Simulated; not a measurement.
## Geometry relaxation of Fe3Ge (part 1 of 3)

The run: geometry relaxation of Fe3Ge (P6₃/mmc, 8 atoms in the cell). Method and program: DFT LDA, scalar-relativistic, plane waves, PAW, spin-polarised.

The structure derives from an entry of the Crystallography Open Database. Figures and captions count atoms from 1; the log counts them from 0 in places.

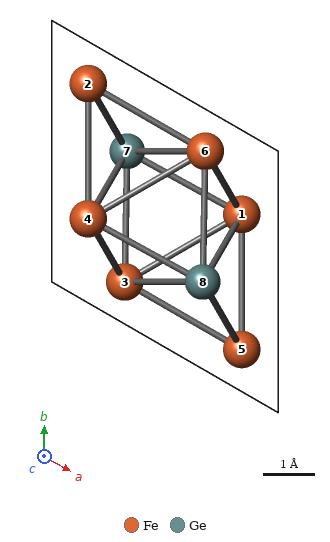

Figure 1. The starting structure (ball-and-stick view of the cell of the calculation, along the c axis; atoms are numbered from 1 in the order of the input).

**Input**
```yaml
crystal:
  lattice:
    - [5.169, 0.0, 0.0]
    - [-2.5845, 4.4764853122, 0.0]
    - [0.0, 0.0, 4.222]
  atoms:
    - { symbol: Fe, position: [0.839, 0.678, 0.25], spin: 2.5 }
    - { symbol: Fe, position: [0.161, 0.839, 0.75], spin: 2.5 }
    - { symbol: Fe, position: [0.322, 0.161, 0.25], spin: 2.5 }
    - { symbol: Fe, position: [0.161, 0.322, 0.75], spin: 2.5 }
    - { symbol: Fe, position: [0.839, 0.161, 0.25], spin: 2.5 }
    - { symbol: Fe, position: [0.678, 0.839, 0.75], spin: 2.5 }
    - { symbol: Ge, position: [0.3333333333, 0.6666666667, 0.25] }
    - { symbol: Ge, position: [0.6666666667, 0.3333333333, 0.75] }
basis:
  ecutwfc: 420
  ecutrho_ratio: 4
kpoints:
  mp_grid: { grid: [8, 8, 8] }
hamiltonian:
  xc: lda
scf:
  occupations: { method: gaussian, width: 0.05 }
output:
  forces: true
  stress: true
  eigenvalues: true
  populations: true
magnetization:
  spin_polarized: true
relax:
  f_tol: 0.01
  max_steps: 60
  cell: { stress_tol: 0.04 }
```

Launch command:
```bash
dft run input.yaml --threads 2 --pin off --max-ram 5120MiB --backend cpu --events-out ev --progress --plain --runs-dir out
```

**Log**
```
Engine: dft, x86_64-unknown-linux-gnu
Pseudopotentials: kind: paw
Pseudopotential: Fe, paw, valence charge 16, recommended cutoff 420 eV (normal), Fe.paw
Pseudopotential: Ge, paw, valence charge 14, recommended cutoff 420 eV (normal), Ge.paw
Functional definition: SPW92
  exchange = slater_x
  correlation = pw_c
Crystal: 8 atoms, lattice volume = 97.693 Å³
Basis set: ecut = 420 eV, 1881 PW (Γ)
Bands: 84, of which v1, the nominal top of the filled ones, is band 62 counted from 1 (61 counted from 0)
Symmetry: 24 space group operations
Space group: P63/mmc (ITA 194), of the structure as read, at distance tolerance 4.6e-5 Å
Magnetic group: BNS 194.263 (UNI 1493), of the structure as read, at distance tolerance 4.6e-5 Å
k-points: 50 of 512
Non-local potential: Fe, projectors of the file, l = 0: 3, l = 1: 2, l = 2: 3, l = 3: 1
Non-local potential: Ge, projectors of the file, l = 0: 2, l = 1: 2, l = 2: 3, l = 3: 1
PAW form: soft (Blöchl's): semilocal exchange-correlation on the pseudo side does not see the compensation charge
PAW frozen core: Fe, regenerated for the run's functional, and the local potential with it (the file was generated under x = pbe(κ = 0.804, μ = 0.2195149727645171), c = pbe(β = 0.06672455060314922))
PAW frozen core: Ge, regenerated for the run's functional, and the local potential with it (the file was generated under x = pbe(κ = 0.804, μ = 0.2195149727645171), c = pbe(β = 0.06672455060314922))
PAW one-centre angular grid: Fe, 590 points (default); XC on 64 Gauss nodes
PAW one-centre angular grid: Ge, 590 points (default); XC on 64 Gauss nodes
Initial density: superposition of atomic densities (chi_scale 0.1, normalization cell)
Starting moments: Σ|m| = 15 μB on 6 of 8 sites
Initial wavefunctions: pseudopotential atomic-orbital guess
Functional: x = slater, c = lda
SCF iter   1: F=—  HF=-34949.000586 eV  |F-HF|=—  |Δ(HF+E_count)|=         —  Δρ=5.69e-2 (↑4.35e-2 ↓5.69e-2)  dr2=5.93e0  dr2_m=2.96e-1  M=13.361 μB ∫|m|=13.917 μB  β_m=0.30  ethr=3.10e-3  ⟨swp⟩=5.0  Hψ=25876  notcnv=0  defer=180
Mixer restart at iter 1: flushing history
preconditioner: auto → Kerker (q_TF=auto, 2.839 Å⁻¹)  [metal: Δε(μ)=0.008 eV  Ē_g=13.115 eV  σ=0.050 eV  W_gap=0.09  n_scr=32 (ndim 8)  ℏωp=32.8 eV  f_vac=0.000  D(μ)=4.76/eV (n_scr^D=44)]
spin=Collinear: Kerker preconditioning applied to the charge; magnetization (m = ρ↑ − ρ↓) channel mixes plain (no charge-response kernel on spin).
SCF iter   2: F=—  HF=-34947.769994 eV  |F-HF|=—  |Δ(HF+E_count)|=    1.23e0  Δρ=2.91e-2 (↑1.37e-2 ↓2.91e-2)  dr2=1.58e0  dr2_m=1.76e-1  M=13.336 μB ∫|m|=13.965 μB  β_m=0.39  ethr=3.10e-3  ⟨swp⟩=2.2  Hψ=12043  notcnv=0  defer=961
SCF iter   3: F=—  HF=-34949.914027 eV  |F-HF|=—  |Δ(HF+E_count)|=    2.14e0  Δρ=1.48e-2 (↑1.03e-2 ↓1.48e-2)  dr2=1.04e0  dr2_m=4.60e-2  M=13.100 μB ∫|m|=13.809 μB  β_m=0.67  ethr=1.27e-3  ⟨swp⟩=2.0  Hψ=9594  notcnv=0  defer=961
SCF iter   4: F=—  HF=-34951.550401 eV  |F-HF|=—  |Δ(HF+E_count)|=    1.64e0  Δρ=1.02e-2 (↑8.24e-3 ↓1.02e-2)  dr2=6.01e-1  dr2_m=3.52e-3  M=12.825 μB ∫|m|=13.567 μB  β_m=0.83  ethr=8.37e-4  ⟨swp⟩=2.2  Hψ=11654  notcnv=0  defer=960
SCF iter   5: F=—  HF=-34951.623465 eV  |F-HF|=—  |Δ(HF+E_count)|=   7.31e-2  Δρ=6.90e-3 (↑6.90e-3 ↓5.00e-3)  dr2=8.76e-2  dr2_m=9.90e-4  M=12.619 μB ∫|m|=13.306 μB  β_m=0.74  ethr=4.84e-4  ⟨swp⟩=3.0  Hψ=13587  notcnv=0  defer=979
SCF iter   6: F=—  HF=-34951.613888 eV  |F-HF|=—  |Δ(HF+E_count)|=         —  Δρ=4.89e-3 (↑4.89e-3 ↓3.22e-3)  dr2=4.17e-2  dr2_m=6.57e-4  M=12.612 μB ∫|m|=13.296 μB  β_m=0.74  ethr=7.07e-5  ⟨swp⟩=2.0  Hψ=13941  notcnv=0  defer=980
Mixer restart at iter 6: flushing history
SCF iter   7: F=—  HF=-34951.622620 eV  |F-HF|=—  |Δ(HF+E_count)|=   8.73e-3  Δρ=2.92e-3 (↑2.92e-3 ↓8.73e-4)  dr2=4.91e-3  dr2_m=1.33e-3  M=12.662 μB ∫|m|=13.356 μB  β_m=0.63  ethr=3.36e-5  ⟨swp⟩=2.2  Hψ=15115  notcnv=0  defer=980
SCF iter   8: F=—  HF=-34951.616714 eV  |F-HF|=—  |Δ(HF+E_count)|=   5.91e-3  Δρ=7.22e-4 (↑3.76e-4 ↓7.22e-4)  dr2=1.33e-3  dr2_m=5.37e-5  M=12.648 μB ∫|m|=13.338 μB  β_m=0.76  ethr=3.96e-6  ⟨swp⟩=2.0  Hψ=15220  notcnv=0  defer=980
SCF iter   9: F=—  HF=-34951.616626 eV  |F-HF|=—  |Δ(HF+E_count)|=   8.78e-5  Δρ=3.81e-4 (↑3.81e-4 ↓1.61e-4)  dr2=1.02e-4  dr2_m=2.03e-5  M=12.653 μB ∫|m|=13.345 μB  β_m=0.88  ethr=1.07e-6  ⟨swp⟩=2.0  Hψ=10962  notcnv=0  defer=980
SCF iter  10: F=—  HF=-34951.616597 eV  |F-HF|=—  |Δ(HF+E_count)|=   2.89e-5  Δρ=1.83e-4 (↑1.83e-4 ↓1.05e-4)  dr2=4.02e-5  dr2_m=3.63e-6  M=12.653 μB ∫|m|=13.344 μB  β_m=0.69  ethr=8.25e-8  ⟨swp⟩=2.0  Hψ=12307  notcnv=0  defer=980
SCF iter  11: F=—  HF=-34951.616559 eV  |F-HF|=—  |Δ(HF+E_count)|=   3.84e-5  Δρ=2.95e-5 (↑2.60e-5 ↓2.95e-5)  dr2=4.42e-6  dr2_m=3.19e-8  M=12.652 μB ∫|m|=13.343 μB  β_m=0.85  ethr=3.24e-8  ⟨swp⟩=2.0  Hψ=12203  notcnv=0  defer=980
SCF iter  12: F=—  HF=-34951.616557 eV  |F-HF|=—  |Δ(HF+E_count)|=   1.98e-6  Δρ=7.88e-6 (↑5.69e-6 ↓7.88e-6)  dr2=1.24e-7  dr2_m=1.85e-9  M=12.652 μB ∫|m|=13.343 μB  β_m=0.87  ethr=3.57e-9  ⟨swp⟩=2.0  Hψ=12060  notcnv=0  defer=980
SCF iter  13: F=—  HF=-34951.616557 eV  |F-HF|=—  |Δ(HF+E_count)|=   6.54e-8  Δρ=4.00e-6 (↑3.34e-6 ↓4.00e-6)  dr2=5.01e-8  dr2_m=1.75e-10  M=12.652 μB ∫|m|=13.343 μB  β_m=0.94  ethr=9.99e-11  ⟨swp⟩=2.0  Hψ=12201  notcnv=0  defer=980
SCF iter  14: F=-34951.616557 eV  HF=-34951.616557 eV  |F-HF|=2.78e-9  |Δ(HF+E_count)|=   9.08e-9  Δρ=8.36e-7 (↑7.75e-7 ↓8.36e-7)  dr2=3.16e-9  dr2_m=4.80e-12  M=12.652 μB ∫|m|=13.343 μB  ethr=4.04e-11  ⟨swp⟩=7.6  Hψ=35345  notcnv=0
SCF 1 converged in 14 iterations: F = -34951.616557 eV  dr2 = 3.16e-9
  greatest PAW one-centre occupation: 1.003 electrons in one spin orbital (limit 2), on the Fe atom at site 5 (counted from 0), in its partial waves of l = 1
relax step   1: F+E_penalty+E_count = -34951.61655694 eV  Δ(F+E_penalty+E_count) = +0.000e0 eV  max|allowed force component| = 2.880e-2 eV/Å  Δτ_max = 0.0000 Å  P = -17.499 GPa  Ω = 97.693 Å³  (14 SCF iters, dr2 threshold 1.00e-7 eV, accepted)
Crystal: 8 atoms, lattice volume = 90.653 Å³
Basis set: ecut = 420 eV, 1771 PW (Γ)
Initial density: handed on by an earlier stage of this run
Starting moments: Σ|m| = 15 μB on 6 of 8 sites; this step starts from the density that it was given
Initial wavefunctions: those handed on with the density
iter 1 solved again at ethr=1.62e-4 eV; its pass at ethr=3.10e-3 eV (dr2=2.00e-1 eV) is discarded
SCF iter   1: F=—  HF=-34952.160486 eV  |F-HF|=—  |Δ(HF+E_count)|=         —  Δρ=2.85e-2 (↑2.85e-2 ↓1.23e-2)  dr2=2.06e-1  dr2_m=3.24e-1  M=11.655 μB ∫|m|=12.218 μB  β_m=0.30  ethr=1.62e-4  ⟨swp⟩=2.0  Hψ=35048  notcnv=0
preconditioner: auto → Kerker (q_TF=auto, 2.875 Å⁻¹)  [metal: Δε(μ)=0.005 eV  Ē_g=13.935 eV  σ=0.050 eV  W_gap=0.05  n_scr=26 (ndim 8)  ℏωp=34.0 eV  f_vac=0.000  D(μ)=9.04/eV (n_scr^D=130)]
spin=Collinear: Kerker preconditioning applied to the charge; magnetization (m = ρ↑ − ρ↓) channel mixes plain (no charge-response kernel on spin).
SCF iter   2: F=—  HF=-34952.095056 eV  |F-HF|=—  |Δ(HF+E_count)|=   6.54e-2  Δρ=1.32e-2 (↑1.32e-2 ↓8.97e-3)  dr2=2.69e-2  dr2_m=9.71e-2  M=11.801 μB ∫|m|=12.373 μB  β_m=0.44  ethr=1.62e-4  ⟨swp⟩=2.2  Hψ=12435  notcnv=0
SCF iter   3: F=—  HF=-34952.132858 eV  |F-HF|=—  |Δ(HF+E_count)|=   3.78e-2  Δρ=4.84e-3 (↑4.84e-3 ↓4.74e-3)  dr2=4.57e-3  dr2_m=1.81e-2  M=11.787 μB ∫|m|=12.362 μB  β_m=0.62  ethr=2.17e-5  ⟨swp⟩=2.5  Hψ=12807  notcnv=0
SCF iter   4: F=—  HF=-34952.150050 eV  |F-HF|=—  |Δ(HF+E_count)|=   1.72e-2  Δρ=1.03e-3 (↑9.37e-4 ↓1.03e-3)  dr2=3.69e-3  dr2_m=2.46e-5  M=11.753 μB ∫|m|=12.327 μB  β_m=0.81  ethr=3.69e-6  ⟨swp⟩=2.0  Hψ=13247  notcnv=0
SCF iter   5: F=—  HF=-34952.148698 eV  |F-HF|=—  |Δ(HF+E_count)|=   1.35e-3  Δρ=5.83e-4 (↑5.83e-4 ↓4.20e-4)  dr2=4.72e-4  dr2_m=6.78e-6  M=11.723 μB ∫|m|=12.294 μB  β_m=0.76  ethr=2.98e-6  ⟨swp⟩=2.0  Hψ=12179  notcnv=0
SCF iter   6: F=—  HF=-34952.148874 eV  |F-HF|=—  |Δ(HF+E_count)|=   1.76e-4  Δρ=3.99e-4 (↑3.99e-4 ↓2.41e-4)  dr2=2.08e-4  dr2_m=5.58e-6  M=11.730 μB ∫|m|=12.300 μB  β_m=0.85  ethr=3.81e-7  ⟨swp⟩=2.0  Hψ=11155  notcnv=0
SCF iter   7: F=—  HF=-34952.148922 eV  |F-HF|=—  |Δ(HF+E_count)|=   4.77e-5  Δρ=2.84e-5 (↑2.84e-5 ↓2.08e-5)  dr2=1.44e-6  dr2_m=1.02e-7  M=11.738 μB ∫|m|=12.309 μB  β_m=0.92  ethr=1.68e-7  ⟨swp⟩=2.0  Hψ=10668  notcnv=0
SCF iter   8: F=—  HF=-34952.148925 eV  |F-HF|=—  |Δ(HF+E_count)|=   3.41e-6  Δρ=1.87e-5 (↑9.92e-6 ↓1.87e-5)  dr2=7.20e-7  dr2_m=2.65e-8  M=11.738 μB ∫|m|=12.310 μB  β_m=0.96  ethr=1.16e-9  ⟨swp⟩=2.1  Hψ=13367  notcnv=0
SCF iter   9: F=-34952.148925 eV  HF=-34952.148925 eV  |F-HF|=3.63e-8  |Δ(HF+E_count)|=   1.86e-7  Δρ=3.74e-6 (↑3.41e-6 ↓3.74e-6)  dr2=4.48e-8  dr2_m=6.81e-11  M=11.739 μB ∫|m|=12.310 μB  ethr=5.81e-10  ⟨swp⟩=2.0  Hψ=24770  notcnv=0
the search or the solves at the SCF's close seem to have found levels that the self-consistency loop had missed (the run counts 1). By its estimate they hold under 1e-12 electrons; where the run keeps them, the occupations were computed again with them
SCF 2 converged in 9 iterations: F = -34952.148925 eV  dr2 = 4.48e-8
[... from here on the iterations of each SCF are left out, up to the last one ...]
relax step   2: F+E_penalty+E_count = -34952.14892527 eV  Δ(F+E_penalty+E_count) = -5.324e-1 eV  max|allowed force component| = 2.193e-2 eV/Å  Δτ_max = 0.0117 Å  P = -5.866 GPa  Ω = 90.653 Å³  energy of the carried Pulay correction = +6.357e-3 eV  (9 SCF iters, dr2 threshold 8.00e-7 eV, accepted)
Crystal: 8 atoms, lattice volume = 87.427 Å³
Basis set: ecut = 420 eV, 1675 PW (Γ)
preconditioner: auto → Kerker (q_TF=auto, 2.892 Å⁻¹)  [metal: Δε(μ)=0.009 eV  Ē_g=14.172 eV  σ=0.050 eV  W_gap=0.10  n_scr=26 (ndim 8)  ℏωp=34.6 eV  f_vac=0.000  D(μ)=9.88/eV (n_scr^D=136)]
spin=Collinear: Kerker preconditioning applied to the charge; magnetization (m = ρ↑ − ρ↓) channel mixes plain (no charge-response kernel on spin).
SCF 3 converged in 9 iterations: F = -34952.216878 eV  dr2 = 4.57e-8
relax step   3: F+E_penalty+E_count = -34952.21687824 eV  Δ(F+E_penalty+E_count) = -6.795e-2 eV  max|allowed force component| = 4.111e-2 eV/Å  Δτ_max = 0.0073 Å  P = -0.435 GPa  Ω = 87.427 Å³  energy of the carried Pulay correction = +9.433e-3 eV  (9 SCF iters, dr2 threshold 8.00e-7 eV, accepted)
Crystal: 8 atoms, lattice volume = 87.095 Å³
preconditioner: auto → Kerker (q_TF=auto, 2.309 Å⁻¹)  [metal: Δε(μ)=0.000 eV  Ē_g=14.188 eV  σ=0.050 eV  W_gap=0.00  n_scr=20 (ndim 8)  ℏωp=34.7 eV  f_vac=0.000  D(μ)=10.00/eV (n_scr^D=136)]
spin=Collinear: Kerker preconditioning applied to the charge; magnetization (m = ρ↑ − ρ↓) channel mixes plain (no charge-response kernel on spin).
SCF 4 converged in 8 iterations: F = -34952.219087 eV  dr2 = 2.57e-7
relax step   4: F+E_penalty+E_count = -34952.21908734 eV  Δ(F+E_penalty+E_count) = -2.209e-3 eV  max|allowed force component| = 4.481e-2 eV/Å  Δτ_max = 0.0024 Å  P = -0.025 GPa  Ω = 87.095 Å³  energy of the carried Pulay correction = +9.756e-3 eV  (8 SCF iters, dr2 threshold 8.00e-7 eV, accepted)
Crystal: 8 atoms, lattice volume = 86.748 Å³
preconditioner: auto → Kerker (q_TF=auto, 2.310 Å⁻¹)  [metal: Δε(μ)=0.002 eV  Ē_g=14.212 eV  σ=0.050 eV  W_gap=0.02  n_scr=20 (ndim 8)  ℏωp=34.8 eV  f_vac=0.000  D(μ)=9.18/eV (n_scr^D=130)]
spin=Collinear: Kerker preconditioning applied to the charge; magnetization (m = ρ↑ − ρ↓) channel mixes plain (no charge-response kernel on spin).
the search or the solves at the SCF's close seem to have found levels that the self-consistency loop had missed (the run counts 1). By its estimate they hold under 1e-12 electrons; where the run keeps them, the occupations were computed again with them
SCF 5 converged in 8 iterations: F = -34952.220735 eV  dr2 = 2.14e-9
relax step   5: F+E_penalty+E_count = -34952.22073498 eV  Δ(F+E_penalty+E_count) = -1.648e-3 eV  max|allowed force component| = 1.268e-2 eV/Å  Δτ_max = 0.0074 Å  P = +0.220 GPa  Ω = 86.748 Å³  energy of the carried Pulay correction = +1.009e-2 eV  (8 SCF iters, dr2 threshold 3.82e-7 eV, accepted)
Crystal: 8 atoms, lattice volume = 86.910 Å³
preconditioner: auto → Kerker (q_TF=auto, 2.309 Å⁻¹)  [metal: Δε(μ)=0.003 eV  Ē_g=14.195 eV  σ=0.050 eV  W_gap=0.03  n_scr=20 (ndim 8)  ℏωp=34.7 eV  f_vac=0.000  D(μ)=9.44/eV (n_scr^D=136)]
spin=Collinear: Kerker preconditioning applied to the charge; magnetization (m = ρ↑ − ρ↓) channel mixes plain (no charge-response kernel on spin).
SCF 6 converged in 7 iterations: F = -34952.220728 eV  dr2 = 6.30e-8
relax step   6: F+E_penalty+E_count = -34952.22072762 eV  Δ(F+E_penalty+E_count) = +7.354e-6 eV  max|allowed force component| = 6.574e-4 eV/Å  Δτ_max = 0.0018 Å  P = -0.035 GPa  Ω = 86.910 Å³  energy of the carried Pulay correction = +9.936e-3 eV  (7 SCF iters, dr2 threshold 1.46e-7 eV, accepted)
Crystal: 8 atoms, lattice volume = 86.886 Å³
preconditioner: auto → Kerker (q_TF=auto, 2.310 Å⁻¹)  [metal: Δε(μ)=0.003 eV  Ē_g=14.198 eV  σ=0.050 eV  W_gap=0.03  n_scr=20 (ndim 8)  ℏωp=34.7 eV  f_vac=0.000  D(μ)=9.34/eV (n_scr^D=136)]
spin=Collinear: Kerker preconditioning applied to the charge; magnetization (m = ρ↑ − ρ↓) channel mixes plain (no charge-response kernel on spin).
SCF 7 converged in 7 iterations: F = -34952.220760 eV  dr2 = 4.78e-9
```

Time and hardware: the LDA cell relaxation behind this (8 atoms in its input) took 5.8 min on 2 threads of Intel Xeon Platinum 8259CL (Skylake/Cascade Lake), with a peak memory of 0.94 GiB. The host was shared with other jobs. The program was a development build.
